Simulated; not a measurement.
# Bands, cutoff and cost in G0W0 for ZnGeN2 (Pna2_1), part 2 of 2

Wanted: a G0W0 gap for ZnGeN2 (Pna2_1) that is converged in bands and cutoff, or an estimate of the limit.

G0W0 on LDA, plane waves, PAW; PAW set soft_1. Known limits of the many-body steps: not at the basis limit; d shell near the gap, gap tends to lie low; no spin-orbit coupling; coarse k mesh.

So far. Step 4 (1000 empty bands, screening to 180 eV): Against the run with 4×2×4 mesh, 465 empty bands, screening to 108 eV, PAW set soft_1 files, the gap moves by −0.012 eV.

## 5. Changing the k mesh: 2×2×2 mesh, 465 empty bands, screening to 108 eV, PAW set soft_1 files

A second mesh at equal bands and cutoff isolates the sampling error. Bands and cutoff differ from the step before, so it is read against an earlier run that matches them.

Contents of input.yaml:

```yaml
crystal:
  lattice:
    - [5.454, 0.0, 0.0]
    - [0.0, 6.441, 0.0]
    - [0.0, 0.0, 5.194]
  atoms:
    - { symbol: Zn, position: [0.0843486068, 0.6248769667, -0.0005275035] }
    - { symbol: Zn, position: [0.9156513932, 0.3751230333, 0.4994724965] }
    - { symbol: Zn, position: [0.4156513932, 0.1248769667, 0.4994724965] }
    - { symbol: Zn, position: [0.5843486068, 0.8751230333, -0.0005275035] }
    - { symbol: Ge, position: [0.0770975227, 0.1254331051, -0.0002109322] }
    - { symbol: Ge, position: [0.9229024773, 0.8745668949, 0.4997890678] }
    - { symbol: Ge, position: [0.4229024773, 0.6254331051, 0.4997890678] }
    - { symbol: Ge, position: [0.5770975227, 0.3745668949, -0.0002109322] }
    - { symbol: "N", position: [0.0667369332, 0.1109544762, 0.3597355491] }
    - { symbol: "N", position: [0.9332630668, 0.8890455238, 0.8597355491] }
    - { symbol: "N", position: [0.4332630668, 0.6109544762, 0.8597355491] }
    - { symbol: "N", position: [0.5667369332, 0.3890455238, 0.3597355491] }
    - { symbol: "N", position: [0.0967660613, 0.6393794508, 0.3910028866] }
    - { symbol: "N", position: [0.9032339387, 0.3606205492, 0.8910028866] }
    - { symbol: "N", position: [0.4032339387, 0.1393794508, 0.8910028866] }
    - { symbol: "N", position: [0.5967660613, 0.8606205492, 0.3910028866] }
kpoints:
  mp_grid: { grid: [2, 2, 2] }
hamiltonian:
  xc: lda
  pseudopotentials: { kind: paw, paw: { folder: soft_1 }, xc_functional: pbe }
scf:
  occupations: { method: fixed }
gw:
  n_empty_bands: 465
  ecut_chi: 108
  qp_bands: [v4, c4]
  qp_kpoints: band_edges
  screening: { model: contour_deformation }
```

Command:

```bash
$ dft run input.yaml --threads 3 --pin off --max-ram 92160MiB --backend cuda --events-out ev --progress --plain --runs-dir out --devices 1 --max-vram 13GiB
```

Numbers of over 12 decimals in the logs are rounded to 6 here.

The log of the run:

```text
GPUs: using 1 of 1 available (devices: 1).
[...]
GPU FFT provider: cuFFT
GPU libraries: cuBLAS 13.8.2, cuFFT 12.4.0, cuSOLVER 12.3.4
Crystal: 16 atoms, lattice volume = 182.461 Å³
Basis set: ecut = 420 eV, 3603 PW (Γ)
Bands: 88, of which v1, the nominal top of the filled ones, is band 72 counted from 1 (71 counted from 0)
Symmetry: 4 space group operations
[...]
k-points: 8
[...]
0    76     14.4812   -11.1753    -4.8831   -17.1386  0.7737    15.6046    15.5614  root
[...]
7    73     14.0967   -10.9865    -4.5580   -16.5089  0.7795    15.0923    15.0612  root
     7    74     14.0967   -10.9865    -4.5580   -16.5089  0.7795    15.0923    15.0612  root
     7    75     14.3640   -10.5924    -4.6287   -16.1541  0.7776    15.3260    15.2970  root
     7    76     14.3640   -10.5924    -4.6287   -16.1541  0.7776    15.3260    15.2970  root
[key lines of the parts left out:]
SCF converged after 10 iterations
Free energy (F): -32843.913894 eV
Fermi energy:    9.343929 eV
```

The job ended after 12 s (1 × NVIDIA H100 80GB HBM3 (shared by 6 runs) with 3 threads of AMD EPYC 7R13 (Zen 3), shared host; peak memory 1.7 GiB; 16 s of CPU time).

This step gave:

```
bands summed                                 : 537
RPA ε∞ on this mesh (eigenvalues)            : 7.754, 7.848, 8.044
plane waves in the screening matrix          : 463
G0W0 gap on the mesh                         : 2.990 eV
k of the valence top                         : 0, 0, 0
k of the conduction bottom                   : 0, 0, 0
starting gap on the mesh                     : 1.833 eV
least direct G0W0 gap on the computed points : 2.990 eV
```

Against the run with 4×2×4 mesh, 465 empty bands, screening to 108 eV, PAW set soft_1 files, the gap moves by −0.08 eV.

## 6. Changing the frequency model: 4×2×4 mesh, 1000 empty bands, screening to 180 eV, plasmon pole, PAW set soft_1 files

A plasmon pole stands in for the full frequency dependence of the screening; this run shows what that costs in accuracy. Bands and cutoff differ from the step before, so it is read against an earlier run that matches them.

Changes to input.yaml since step 5:

```diff
@@ -23,3 +23,3 @@
 kpoints:
-  mp_grid: { grid: [2, 2, 2] }
+  mp_grid: { grid: [4, 2, 4] }
 hamiltonian:
@@ -30,6 +30,6 @@
 gw:
-  n_empty_bands: 465
-  ecut_chi: 108
+  n_empty_bands: 1000
+  ecut_chi: 180.0
   qp_bands: [v4, c4]
   qp_kpoints: band_edges
-  screening: { model: contour_deformation }
+  screening: { model: godby_needs }
```

The log of the run:

```text
GPUs: using 1 of 1 available (devices: 1).
[...]
GPU FFT provider: cuFFT
GPU libraries: cuBLAS 13.8.2, cuFFT 12.4.0, cuSOLVER 12.3.4
Crystal: 16 atoms, lattice volume = 182.461 Å³
Basis set: ecut = 420 eV, 3603 PW (Γ)
Bands: 88, of which v1, the nominal top of the filled ones, is band 72 counted from 1 (71 counted from 0)
Symmetry: 4 space group operations
[...]
k-points: 18 of 32 (time reversal used)
[...]
0    76     14.4799   -11.1969    -4.9295   -17.1390  0.8132    15.4972    15.4924  root
[...]
16    73     13.8611   -10.8991    -4.6568   -16.4405  0.8160    14.7491    14.7457  root
    16    74     13.9297   -10.8918    -4.6569   -16.4329  0.8159    14.8173    14.8139  root
    16    75     13.9890   -10.7145    -4.5569   -16.1371  0.8189    14.8579    14.8547  root
    16    76     14.2472   -10.4057    -4.6297   -15.8998  0.8175    15.1151    15.1117  root
[key lines of the parts left out:]
SCF converged after 11 iterations
Free energy (F): -32843.973731 eV
Fermi energy:    9.339304 eV
```

Run time: 3.7 min. Hardware: 1 × NVIDIA H100 80GB HBM3 (shared by 6 runs) with 3 threads; peak memory 7.7 GiB.

This step gave:

- bands summed: 1072
- plasmon-pole fit frequency: 32.99 eV
- RPA ε∞ on this mesh (eigenvalues): 6.201, 6.266, 6.621
- plane waves in the screening matrix: 979
- G0W0 gap on the mesh: 3.043 eV
- k of the valence top: 0, 0, 0
- k of the conduction bottom: 0, 0, 0
- starting gap on the mesh: 1.837 eV
- least direct G0W0 gap on the computed points: 3.043 eV

Against the run with 4×2×4 mesh, 1000 empty bands, screening to 180 eV, PAW set soft_1 files, the gap moves by −0.013 eV.

## 7. Changing the files and raising the bands: 4×2×4 mesh, 1483 empty bands, screening to 234 eV, hard PAW files

Other atomic data (hard PAW) test the pseudisation: the cutoff goes from 420 to 870 eV and the valence electrons from 144 to 176, which opens shells that were frozen. Bands and screening cutoff change too, so the step is no clean test of the files.

This step: G0W0 on LDA, plane waves, PAW.

Changes to input.yaml since step 6:

```diff
@@ -26,3 +26,3 @@
   xc: lda
-  pseudopotentials: { kind: paw, paw: { folder: soft_1 }, xc_functional: pbe }
+  pseudopotentials: { kind: paw, source: dft }
 scf:
@@ -30,6 +30,6 @@
 gw:
-  n_empty_bands: 1000
-  ecut_chi: 180.0
+  n_empty_bands: 1483
+  ecut_chi: 234.0
   qp_bands: [v4, c4]
   qp_kpoints: band_edges
-  screening: { model: godby_needs }
+  screening: { model: contour_deformation }
```

The log of the run:

```text
GPUs: using 1 of 1 available (devices: 1).
[...]
GPU FFT provider: cuFFT
GPU libraries: cuBLAS 13.8.2, cuFFT 12.4.0, cuSOLVER 12.3.4
Crystal: 16 atoms, lattice volume = 182.461 Å³
Basis set: ecut = 870 eV, 10617 PW (Γ)
Bands: 106, of which v1, the nominal top of the filled ones, is band 88 counted from 1 (87 counted from 0)
Symmetry: 4 space group operations
[...]
k-points: 18 of 32 (time reversal used)
[...]
0    92     16.1447   -11.1912    -5.1097   -17.1324  0.7877    16.9872    16.9761  root
[...]
16    89     15.5253   -10.8904    -4.8124   -16.4334  0.7933    16.2633    16.2559  root
    16    90     15.5942   -10.8839    -4.8142   -16.4272  0.7930    16.3308    16.3233  root
    16    91     15.6520   -10.7100    -4.7037   -16.1359  0.7964    16.3813    16.3741  root
    16    92     15.9113   -10.3932    -4.7940   -15.8895  0.7938    16.6206    16.6137  root
[key lines of the parts left out:]
SCF converged after 11 iterations
Free energy (F): -49514.266759 eV
Fermi energy:    10.996486 eV
```

Elapsed: 11 min, on 1 × NVIDIA H100 80GB HBM3 (shared by 6 runs) with 3 threads; peak memory 12 GiB; 19 min of CPU time.

This step gave:

- bands summed: 1571
- RPA ε∞ on this mesh (eigenvalues): 6.181, 6.251, 6.602
- plane waves in the screening matrix: 1485
- G0W0 gap on the mesh: 3.084 eV
- k of the valence top: 0, 0, 0
- k of the conduction bottom: 0, 0, 0
- starting gap on the mesh: 1.848 eV
- least direct G0W0 gap on the computed points: 3.084 eV

Against the run with 4×2×4 mesh, 1000 empty bands, screening to 180 eV, PAW set soft_1 files, the gap moves by +0.03 eV.

## 8. The runs together

Times are wall times on 1 × NVIDIA H100 80GB HBM3 (shared by 6 runs) with 3 threads of AMD EPYC 7R13 (Zen 3), shared host, good to a factor of about two.

| mesh | files | frequency | bands summed | cutoff (eV) | start (eV) | G0W0 (eV) | time | host memory (GiB) |
| --- | --- | --- | --- | --- | --- | --- | --- | --- |
| 4×2×4 | PAW set soft_1 | contour deformation | 236 | 54 | 1.837 | 3.007 | 24 s | 1.5 |
| 4×2×4 | PAW set soft_1 | contour deformation | 537 | 108 | 1.837 | 3.068 | 42 s | 2.4 |
| 4×2×4 | PAW set soft_1 | contour deformation | 1072 | 180 | 1.837 | 3.056 | 3.5 min | 5.1 |
| 2×2×2 | PAW set soft_1 | contour deformation | 537 | 108 | 1.833 | 2.990 | 12 s | 1.7 |
| 4×2×4 | PAW set soft_1 | plasmon pole | 1072 | 180 | 1.837 | 3.043 | 3.7 min | 7.7 |
| 4×2×4 | hard PAW | contour deformation | 1571 | 234 | 1.848 | 3.084 | 11 min | 12 |

How the two edges are built up, in eV (the quasiparticle level is the starting level plus Σx plus Σc less Vxc):

| run | edge | start | Σx | Σc | Vxc | Z | QP |
| --- | --- | --- | --- | --- | --- | --- | --- |
| 236 bands | valence top | 9.34 | -25.90 | 3.72 | -22.10 | 0.78 | 9.26 |
| 236 bands | conduction bottom | 11.18 | -11.86 | -3.48 | -16.43 | 0.81 | 12.27 |
| 537 bands | valence top | 9.34 | -25.90 | 3.43 | -22.10 | 0.77 | 8.97 |
| 537 bands | conduction bottom | 11.18 | -11.86 | -3.71 | -16.43 | 0.80 | 12.04 |
| 1072 bands | valence top | 9.34 | -25.90 | 3.21 | -22.10 | 0.77 | 8.75 |
| 1072 bands | conduction bottom | 11.18 | -11.86 | -3.95 | -16.43 | 0.80 | 11.80 |

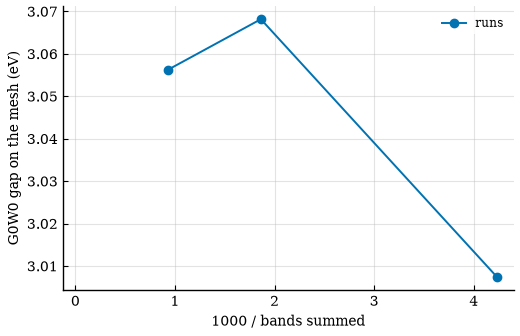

The gap against one over the number of bands.

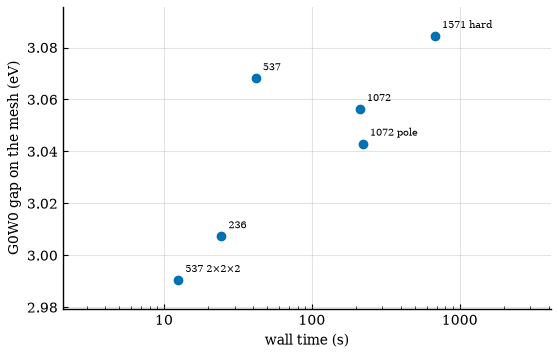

Result against wall time.

## 9. What came out

```
236 bands, 54 eV   : 3.007 eV
537 bands, 108 eV  : 3.068 eV
1072 bands, 180 eV : 3.056 eV
mesh and start     : 4×2×4, LDA
```

What this shows: From 236 to 1072 bands the gap moves by +0.05 eV while the time grows 8.7-fold. Σc changes by −0.52 eV at the valence top and −0.47 eV at the conduction bottom, so the levels themselves move more than the gap between them. The gap turns back along the series, so no limit is drawn from it. On the 2×2×2 mesh in place of 4×2×4 the gap differs by −0.08 eV, of which −0.003 eV is already in the start. The plasmon-pole model gives −0.01 eV against contour deformation, 1 % of the correction, and saved no time in this program. With hard PAW files and 1571 bands the gap is 3.08 eV. The 4×2×4 mesh is coarse for this cell (its supercell is 13 Å along the shortest edge). The RPA ε∞ on it, from the LDA start, is 6.20, 6.27 and 6.62; such meshes misread the long-range screening, most where the gap is narrow. A d shell, filled or nearly so, lies near the gap. One-shot GW converges very slowly in bands there, not always from below, and on a semilocal start the gap tends to come out low; starts rich in exact exchange can overshoot instead. The many-body steps are scalar-relativistic: spin-orbit coupling is not in them.

[Paths, hosts, dates, memory and timing lines, banners, echoed tables and standing remarks are left out of the program output.]

[Logs are printed without paths, hosts, clocks, repeated set-up lines and the standing remarks that a program may print on its own settings, such as how far it seeks lower states.]

[Runs of the session that timed out or met a known fault of the program may be left out.]

[Cells called generated may have been cut or substituted from an entry of the Crystallography Open Database or the Materials Project.]

[Hosts, paths, dates, database ids (printed as entryN), source tags and the programs' standing remarks are cut or masked in the printed files.]
